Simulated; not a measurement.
# The vacancy V_O in SnO2 (P4_2/mnm) at charge 0

Aim: the structure, spin and electronic states of V_O in SnO2 (P4_2/mnm) with charge 0. The model is a cell of 24 host atoms with 1 O taken out.

Calculated with an electronic-structure code; plane-wave PAW DFT, PBEsol; relaxation and single points of a defect supercell.

**1. The structure**

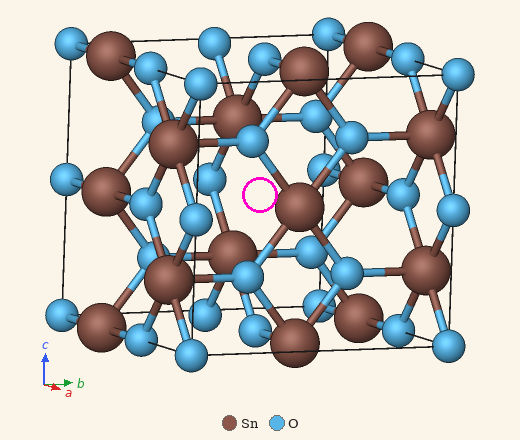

The cell as given, slightly off an axis (tin brown, oxygen blue). A ring marks the centre wherever it is empty. Some periodic images of atoms are drawn too.

The cell holds 23 atoms: 8 Sn and 15 O. Cell: a = 6.743 Å, b = 6.743 Å, c = 6.424 Å, α = 90.0°, β = 90.0°, γ = 90.0°. It derives from SnO2 (space group P4_2/mnm). Nearest the centre at fractional (0.194, 0.500, 0.500): Sn16 at 2.07 Å, Sn13 at 2.07 Å, Sn1 at 2.07 Å, O22 at 2.61 Å, O8 at 2.92 Å, O20 at 2.92 Å, O18 at 2.92 Å, O6 at 2.92 Å.

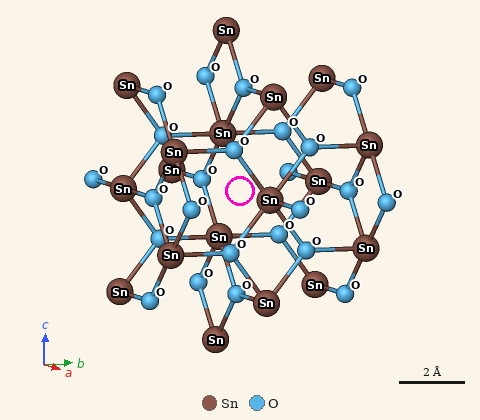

The atoms within 5 Å of the centre. A ring marks the centre wherever it is empty.

Structure file:

```xyz
23
Lattice="4.7678 4.7678 0.0000 -4.7678 4.7678 0.0000 0.0000 0.0000 6.4238" Properties=species:S:1:pos:R:3 pbc="T T T"
Sn   -2.3839    2.3839    1.6060
Sn    2.3839    2.3839    1.6060
Sn    0.0000    0.0000    0.0000
Sn    0.0000    4.7678    0.0000
O    -3.8442    3.8442    1.6060
O     0.9237    3.8442    1.6060
O    -0.9237    0.9237    1.6060
O    -0.9237    5.6915    1.6060
O     1.4602    1.4602    0.0000
O     1.4602    6.2281    0.0000
O    -1.4602    3.3076    0.0000
O     3.3076    3.3076    0.0000
Sn   -2.3839    2.3839    4.8179
Sn    2.3839    2.3839    4.8179
Sn    0.0000    0.0000    3.2119
Sn    0.0000    4.7678    3.2119
O    -3.8442    3.8442    4.8179
O     0.9237    3.8442    4.8179
O    -0.9237    0.9237    4.8179
O    -0.9237    5.6915    4.8179
O     1.4602    1.4602    3.2119
O     1.4602    6.2281    3.2119
O     3.3076    3.3076    3.2119
```

Screening for the image-charge correction: ε∞ = (4.60, 4.60, 4.91), ε0 = (13.48, 13.48, 10.42), from a response run on this crystal (DFPT, PBEsol) at that run's own cell.

The cell's shortest repeat is 6.4 Å.

**2. Geometry, PBEsol**

Random displacements of about 0.03 Å break the site symmetry at the start, so that the relaxation can reach a distorted minimum if there is one. Forces are taken at one point at (¼, ¼, ¼).

Input file q0.relax/input.yaml:

```yaml
crystal:
  lattice:
    - [4.76781196, 4.76781196, 0.0]
    - [-4.76781196, 4.76781196, 0.0]
    - [0.0, 0.0, 3.21190258]
  atoms:
    - { symbol: Sn, position: [0.0, 0.5, 0.5] }
    - { symbol: Sn, position: [0.5, 0.0, 0.5] }
    - { symbol: Sn, position: [0.0, 0.0, 0.0] }
    - { symbol: Sn, position: [0.5, 0.5, 0.0] }
    - { symbol: O, position: [0.0, 0.80627215, 0.5] }
    - { symbol: O, position: [0.5, 0.30627215, 0.5] }
    - { symbol: O, position: [0.0, 0.19372785, 0.5] }
    - { symbol: O, position: [0.5, 0.69372785, 0.5] }
    - { symbol: O, position: [0.30627215, 0.0, 0.0] }
    - { symbol: O, position: [0.80627215, 0.5, 0.0] }
    - { symbol: O, position: [0.19372785, 0.5, 0.0] }
    - { symbol: O, position: [0.69372785, 0.0, 0.0] }
  supercell: [1, 1, 2]
  defects: [{ vacancy: 22 }]
basis:
  ecutwfc: 420
  xc_grid: 2
hamiltonian:
  xc: pbesol
  pseudopotentials: { kind: paw, paw: { folder: soft_1 }, xc_functional: pbe }
kpoints:
  mp_grid: { grid: [1, 1, 1], shift: [0.25, 0.25, 0.25] }
scf:
  occupations: { method: fixed }
  max_iter: 60
output:
  forces: true
  charged_corrections: { epsilon: [4.6, 4.6, 4.91], static_epsilon: [13.48, 13.48, 10.42] }
relax:
  f_tol: 0.02
  max_steps: 80
  random_displacement: { amplitude: 0.03, seed: 6158 }
checkpoint:
  write: "../q0.relax.run"
  compress: false
  write_wavefunctions: true
  write_every: 100000
```

On the command line:

```bash
$ dft run input.yaml --threads 4 --pin off --max-ram 15073MiB --backend cpu --events-out ev --progress --plain --runs-dir out
```

Numbers of over 12 decimals in the logs are rounded to 6 here.

Log:

```text
[... repeated set-up lines and file paths are left out, and long positions are rounded to six places ...]
Engine: dft, aarch64-unknown-linux-gnu
Pseudopotentials: kind: paw
Pseudopotential: Sn, paw, valence charge 14, recommended cutoff 420 eV (normal), soft_1/Sn.paw
Pseudopotential: O, paw, valence charge 6, recommended cutoff 420 eV (normal), soft_1/O.paw
Functional definition: PBEsol
  exchange = pbesol_x
  correlation = pbesol_c
Crystal: 23 atoms, lattice volume = 292.052 Å³
Basis set: ecut = 420 eV, 5725 PW (Γ), exchange–correlation on 96×96×90 points (8 copies of the dense FFT grid, shifted against one another)
Bands: 124, of which v1, the nominal top of the filled ones, is band 101 counted from 1 (100 counted from 0)
Symmetry: 1 space group operations
k-points: 1
Non-local potential: Sn, projectors of the file, l = 0: 2, l = 1: 2, l = 2: 2, l = 3: 1
Non-local potential: O, projectors of the file, l = 0: 2, l = 1: 2, l = 2: 1
PAW form: soft (Blöchl's): semilocal exchange-correlation on the pseudo side does not see the compensation charge
PAW frozen core: Sn, regenerated for the run's functional, and the local potential with it (the file was generated under x = pbe(κ = 0.804, μ = 0.219515), c = pbe(β = 0.066725))
PAW frozen core: O, regenerated for the run's functional, and the local potential with it (the file was generated under x = pbe(κ = 0.804, μ = 0.219515), c = pbe(β = 0.066725))
PAW one-centre angular grid: Sn, 590 points (default); XC on 64 Gauss nodes
PAW one-centre angular grid: O, 110 points (default); XC on 64 Gauss nodes
Initial density: superposition of atomic densities (chi_scale 0.1, normalization cell, long waves kept (reshape's long-wave potential 0.18 eV rms))
Initial wavefunctions: pseudopotential atomic-orbital guess
Functional: x = pbesol(κ = 0.804, μ = 0.123457), c = pbesol(β = 0.046)
SCF iter   1: F=—  HF=-56012.373225 eV  |F-HF|=—  |Δ(HF+E_count)|=         —  Δρ=6.45e-2  dr2=9.06e0  ethr=3.10e-3  ⟨swp⟩=4.0  Hψ=402  notcnv=0  defer=21
preconditioner: auto → Resta (q_TF=auto, 2.566 Å⁻¹)  ε∞=3.5  [insulator: Δε(μ)=1.854 eV  Ē_g=19.599 eV  n_scr=80 (ndim 8)  ℏωp=30.9 eV  f_vac=0.001  ε∞_Penn≈3.5]
SCF iter   2: F=—  HF=-56010.641751 eV  |F-HF|=—  |Δ(HF+E_count)|=    1.73e0  Δρ=3.30e-2  dr2=1.75e0  ethr=3.10e-3  ⟨swp⟩=3.0  Hψ=239  notcnv=0  defer=20
SCF iter   3: F=—  HF=-56010.403387 eV  |F-HF|=—  |Δ(HF+E_count)|=   2.38e-1  Δρ=9.84e-3  dr2=2.82e-1  ethr=8.64e-4  ⟨swp⟩=3.0  Hψ=210  notcnv=0  defer=21
SCF iter   4: F=—  HF=-56010.370994 eV  |F-HF|=—  |Δ(HF+E_count)|=   3.24e-2  Δρ=2.47e-3  dr2=1.34e-2  ethr=1.39e-4  ⟨swp⟩=2.0  Hψ=164  notcnv=0  defer=21
SCF iter   5: F=—  HF=-56010.376854 eV  |F-HF|=—  |Δ(HF+E_count)|=   5.86e-3  Δρ=1.39e-3  dr2=4.64e-3  ethr=6.66e-6  ⟨swp⟩=2.0  Hψ=163  notcnv=0  defer=21
SCF iter   6: F=—  HF=-56010.376730 eV  |F-HF|=—  |Δ(HF+E_count)|=   1.24e-4  Δρ=5.21e-4  dr2=6.62e-4  ethr=2.30e-6  ⟨swp⟩=2.0  Hψ=165  notcnv=0  defer=21
SCF iter   7: F=—  HF=-56010.376955 eV  |F-HF|=—  |Δ(HF+E_count)|=   2.24e-4  Δρ=1.48e-4  dr2=5.96e-5  ethr=3.27e-7  ⟨swp⟩=2.0  Hψ=147  notcnv=0  defer=21
SCF iter   8: F=—  HF=-56010.376974 eV  |F-HF|=—  |Δ(HF+E_count)|=   1.92e-5  Δρ=9.18e-5  dr2=2.05e-5  ethr=4.95e-9  ⟨swp⟩=5.0  Hψ=431  notcnv=0
SCF iter   9: F=-56010.376972 eV  HF=-56010.376972 eV  |F-HF|=4.65e-7  |Δ(HF+E_count)|=   1.82e-6  Δρ=1.56e-5  dr2=6.98e-7  ethr=4.95e-9  ⟨swp⟩=5.0  Hψ=378  notcnv=0
SCF 1 converged in 9 iterations: F = -56010.376972 eV  dr2 = 6.98e-7
  greatest PAW one-centre occupation: 0.997 electrons in one spin orbital (limit 2), on the Sn atom at site 3 (counted from 0), in its partial waves of l = 2
relax step   1: F+E_penalty+E_count = -56010.37697240 eV  Δ(F+E_penalty+E_count) = +0.000e0 eV  max|allowed force component| = 1.023e0 eV/Å  Δτ_max = 0.0000 Å  (9 SCF iters, dr2 threshold 1.00e-5 eV, accepted)
[... the SCF cycles and remarks between the steps are left out from here to the last step ...]
relax step   2: F+E_penalty+E_count = -56010.56647499 eV  Δ(F+E_penalty+E_count) = -1.895e-1 eV  max|allowed force component| = 3.670e-1 eV/Å  Δτ_max = 0.0689 Å  (6 SCF iters, dr2 threshold 6.54e-5 eV, accepted)
relax step   3: F+E_penalty+E_count = -56010.59146291 eV  Δ(F+E_penalty+E_count) = -2.499e-2 eV  max|allowed force component| = 1.297e-1 eV/Å  Δτ_max = 0.0357 Å  (6 SCF iters, dr2 threshold 8.42e-6 eV, accepted)
relax step   4: F+E_penalty+E_count = -56010.59296801 eV  Δ(F+E_penalty+E_count) = -1.505e-3 eV  max|allowed force component| = 3.876e-2 eV/Å  Δτ_max = 0.0351 Å  (6 SCF iters, dr2 threshold 2.10e-6 eV, accepted)
relax step   5: F+E_penalty+E_count = -56010.59019347 eV  Δ(F+E_penalty+E_count) = +2.775e-3 eV  max|allowed force component| = 8.232e-2 eV/Å  Δτ_max = 0.0430 Å  (8 SCF iters, rejected (line search))
SCF iter   1: F=—  HF=-56010.595874 eV  |F-HF|=—  |Δ(HF+E_count)|=         —  Δρ=2.21e-3  dr2=4.77e-3  ethr=2.50e-5  ⟨swp⟩=5.0  Hψ=243  notcnv=0  defer=21
SCF iter   2: F=—  HF=-56010.595202 eV  |F-HF|=—  |Δ(HF+E_count)|=   6.72e-4  Δρ=1.10e-3  dr2=1.25e-3  ethr=2.36e-6  ⟨swp⟩=2.0  Hψ=202  notcnv=0  defer=21
SCF iter   3: F=—  HF=-56010.595079 eV  |F-HF|=—  |Δ(HF+E_count)|=   1.23e-4  Δρ=3.12e-4  dr2=2.32e-4  ethr=6.18e-7  ⟨swp⟩=2.0  Hψ=203  notcnv=0  defer=21
SCF iter   4: F=—  HF=-56010.595068 eV  |F-HF|=—  |Δ(HF+E_count)|=   1.14e-5  Δρ=1.24e-4  dr2=4.13e-5  ethr=1.15e-7  ⟨swp⟩=2.0  Hψ=166  notcnv=0  defer=17
SCF iter   5: F=—  HF=-56010.594923 eV  |F-HF|=—  |Δ(HF+E_count)|=   1.45e-4  Δρ=3.53e-5  dr2=3.95e-6  ethr=2.04e-8  ⟨swp⟩=2.0  Hψ=146  notcnv=0  defer=17
SCF iter   6: F=—  HF=-56010.594923 eV  |F-HF|=—  |Δ(HF+E_count)|=   1.28e-7  Δρ=1.88e-5  dr2=9.32e-7  ethr=1.95e-9  ⟨swp⟩=2.0  Hψ=156  notcnv=0  defer=17
SCF iter   7: F=—  HF=-56010.594923 eV  |F-HF|=—  |Δ(HF+E_count)|=   2.00e-8  Δρ=6.43e-6  dr2=1.01e-7  ethr=4.95e-11  ⟨swp⟩=4.0  Hψ=503  notcnv=0
SCF iter   8: F=-56010.594923 eV  HF=-56010.594923 eV  |F-HF|=7.53e-9  |Δ(HF+E_count)|=   3.09e-8  Δρ=2.90e-6  dr2=2.03e-8  ethr=4.95e-11  ⟨swp⟩=4.0  Hψ=376  notcnv=0
SCF 6 converged in 8 iterations: F = -56010.594923 eV  dr2 = 2.03e-8
relax step   6: F+E_penalty+E_count = -56010.59492333 eV  Δ(F+E_penalty+E_count) = -1.955e-3 eV  max|allowed force component| = 1.036e-2 eV/Å  Δτ_max = 0.0208 Å  (8 SCF iters, accepted)
NSCF: frozen V_eff on 1 k-points
the band table was solved once a step of the walk had ended and its energy, with any forces and stress, was formed, with the checks that follow a solve (644 applications of the Hamiltonian). They found nothing against the state; [...]
SCF converged after 8 iterations
Free energy (F): -56010.594923 eV
Harris-Foulkes:  -56010.594923 eV  (|F-HF|=7.53e-9)
Internal energy: -56010.594923 eV  (E = F + TS)
E sigma→0 (E₀):  -56010.594923 eV
Fermi energy:    9.847525 eV
--- Per-component energies (eV) ---
  E_band       = -587.168091
  E_kinetic    = 3889.170233
  E_local      = -12861.210118  (includes V_loc(G=0)·N_el)
  E_nonlocal   = 1970.417234
  E_hartree    = 5846.990204
  E_xc         = -2050.431461
  E_vxc        = -1997.170609  (∫ρ·V_xc dr)
  E_paw        = -36755.521526  (= ΣΔE_a)
  E_vpaw       = -3282.374715  (= ΣTr[D̂ρ^β])
  E_aug_tail   = 0.014695  (compensation charges beyond the density's cutoff)
  E_ewald      = -16052.832220
  E_core_change = 2.808035  (= ΣΔE_core)
  E_smearing   = -0.000000  (= −TS)
  E_closure    = 0.000000  (closes the sum)
  Σ components = -56010.594923   (vs F -56010.594923, Δ=0.00e0)
--- Forces (eV/Å), atoms counted from 1 ---
  atom   1  Sn     0.01025652     0.00648252     0.00027679
  atom   2  Sn    -0.00471941     0.00125095    -0.00303016
  atom   3  Sn     0.00824289    -0.00379620     0.00361217
  atom   4  Sn    -0.00041498    -0.00240427    -0.00560129
  atom   5  O     -0.00179790    -0.00415406    -0.00248359
  atom   6  O     -0.00091506     0.00114943     0.00447747
  atom   7  O     -0.00595590    -0.00367324     0.00171796
  atom   8  O      0.00873471    -0.00283308    -0.00127826
  atom   9  O     -0.00341437     0.00146469    -0.00102804
  atom  10  O     -0.00467352    -0.00216623     0.00118545
  atom  11  O     -0.00096718    -0.00401010    -0.00007320
  atom  12  O      0.00374737    -0.00094991     0.00422824
  atom  13  Sn    -0.00083609     0.00771765     0.00726647
  atom  14  Sn    -0.00016688    -0.00977928     0.00119334
  atom  15  Sn    -0.00212462     0.00857712     0.00149413
  atom  16  Sn    -0.00410259     0.01036130     0.00520150
  atom  17  O     -0.00079790    -0.00015158    -0.00094228
  atom  18  O      0.00306128    -0.00453781    -0.00540489
  atom  19  O      0.00454096    -0.00018669    -0.00784599
  atom  20  O     -0.00046613     0.00028483    -0.00004214
  atom  21  O      0.00085750     0.00742267     0.00321034
  atom  22  O     -0.01018983    -0.00602619    -0.00310995
  atom  23  O      0.00209863    -0.00004306    -0.00301211
  max |Σ_I F_I| component: 1.19e-5 eV/Å
--- Band table (eV) ---
  k-point 0: bands = ["-11.9398", "-11.9330", "-11.8848", "-11.8664", [... 116 left out ...] "18.7115", "18.9860", "19.0989", "19.1720"]
--- Relaxed structure (6 steps of the walk, 5 accepted, 0 SCFs on fresh bases) ---
  F+E_penalty+E_count = -56010.59492333 eV   max|allowed force component| = 1.036e-2 eV/Å
  atoms:
    - { symbol: Sn, position: [0.006491, 0.500118, 0.255368] }
    - { symbol: Sn, position: [0.497954, 0.001375, 0.250041] }
    - { symbol: Sn, position: [0.000162, 0.001008, -0.000156] }
    - { symbol: Sn, position: [0.503315, 0.501103, 2.4861834833556253e-5] }
    - { symbol: O, position: [0.003388, 0.807347, 0.251672] }
    - { symbol: O, position: [0.491420, 0.307076, 0.250190] }
    - { symbol: O, position: [0.001443, 0.193143, 0.250767] }
    - { symbol: O, position: [0.490771, 0.695722, 0.249552] }
    - { symbol: O, position: [0.305801, 0.001165, -0.000555] }
    - { symbol: O, position: [0.810524, 0.501723, 0.002786] }
    - { symbol: O, position: [0.196488, 0.500066, -0.000240] }
    - { symbol: O, position: [0.693324, 0.003985, 0.000872] }
    - { symbol: Sn, position: [0.002240, 0.501389, 0.747836] }
    - { symbol: Sn, position: [0.499281, 0.001212, 0.750208] }
    - { symbol: Sn, position: [-0.001986, 0.000887, 0.499837] }
    - { symbol: Sn, position: [0.493452, 0.501600, 0.499973] }
    - { symbol: O, position: [0.001201, 0.807983, 0.748665] }
    - { symbol: O, position: [0.495781, 0.307115, 0.749737] }
    - { symbol: O, position: [0.001015, 0.194478, 0.748455] }
    - { symbol: O, position: [0.499600, 0.695511, 0.750900] }
    - { symbol: O, position: [0.305173, 0.002378, 0.500619] }
    - { symbol: O, position: [0.800814, 0.502274, 0.500744] }
    - { symbol: O, position: [0.692100, 0.000788, 0.499446] }
```

It took 9.9 s on 4 threads of Arm Neoverse V1, shared host; peak memory 0.52 GiB.

Step by step:

```
step  energy less that of the first step (eV)  largest force component (eV/Å)
   1                                   0.0000                          1.0228
   2                                  -0.1895                          0.3670
   3                                  -0.2145                          0.1297
   4                                  -0.2160                          0.0388
   5                                  -0.2132                          0.0823
   6                                  -0.2180                          0.0104
```

Relaxation step 5 was tried and not accepted.

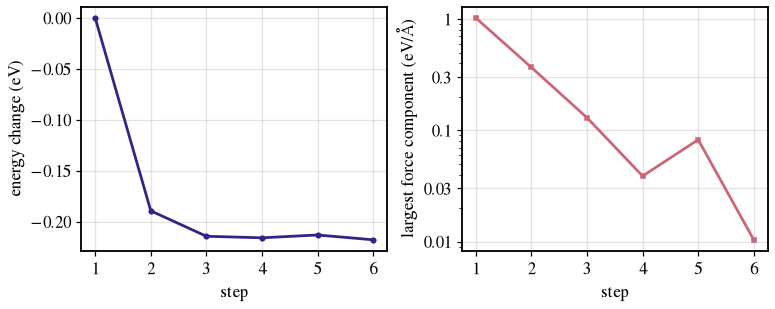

Energy and largest force along the relaxation.

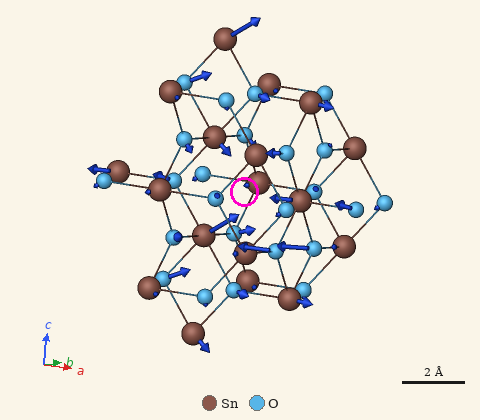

Displacements in the relaxation from the typed sites near the centre, exaggerated, the mean shift taken out; the longest in the cell stands for 0.06 Å. A ring marks the centre wherever it is empty.

The atoms that moved most (Å, from the sites as typed, ahead of the random displacement, the mean shift of all atoms taken out):

```
atom      dx      dy      dz  length
 Sn1   0.040   0.029   0.033   0.059
  O8  -0.044  -0.037  -0.005   0.058
  O6  -0.035  -0.040  -0.001   0.053
Sn16  -0.029  -0.026  -0.002   0.039
 O10   0.022   0.026   0.016   0.037
 O22  -0.027  -0.018   0.003   0.033
  O5   0.021   0.019   0.009   0.029
 Sn4   0.020   0.018  -0.002   0.027
```

Final coordinates:

```xyz
23
Lattice="4.7678 4.7678 0.0000 -4.7678 4.7678 0.0000 0.0000 0.0000 6.4238" Properties=species:S:1:pos:R:3 pbc="T T T"
Sn   -2.3535    2.4154    1.6404
Sn    2.3676    2.3807    1.6062
Sn   -0.0040    0.0056   -0.0010
Sn    0.0105    4.7889    0.0002
O    -3.8331    3.8654    1.6167
O     0.8789    3.8071    1.6072
O    -0.9140    0.9278    1.6109
O    -0.9772    5.6570    1.6031
O     1.4524    1.4636   -0.0036
O     1.4723    6.2565    0.0179
O    -1.4474    3.3210   -0.0015
O     3.2866    3.3246    0.0056
Sn   -2.3798    2.4012    4.8040
Sn    2.3747    2.3863    4.8192
Sn   -0.0137   -0.0052    3.2109
Sn   -0.0388    4.7442    3.2117
O    -3.8466    3.8580    4.8093
O     0.8995    3.8281    4.8162
O    -0.9224    0.9321    4.8079
O    -0.9341    5.6981    4.8236
O     1.4437    1.4663    3.2159
O     1.4234    6.2129    3.2167
O     3.2960    3.3036    3.2083
```

The largest force component ends at 0.0104 eV/Å, within the tolerance of 0.02 eV/Å. The energy fell by 0.22 eV, counted from the randomly displaced start.

The atoms nearest to the centre after the run:

```
atom  distance (Å)
 Sn1         2.016
Sn16         2.021
Sn13         2.050
 O22         2.649
  O6         2.880
  O8         2.888
 O18         2.901
 O19         2.912
  O5         2.913
  O7         2.920
 O17         2.924
 O20         2.931
```

(Continued in part 2 of 2.)

[Logs are printed without paths, hosts, clocks, repeated set-up lines and the standing remarks that a program may print on its own settings, such as how far it seeks lower states.]

[Hosts, paths, dates, database ids (printed as entryN), source tags and the programs' standing remarks are cut or masked in the printed files.]

[A defect's name tells the site on which it was built; relaxed atoms can leave that site.]

[For some hosts the program warned that the k-mesh of the response run may be too coarse for force constants and the static dielectric constant; such warnings are not shown here.]
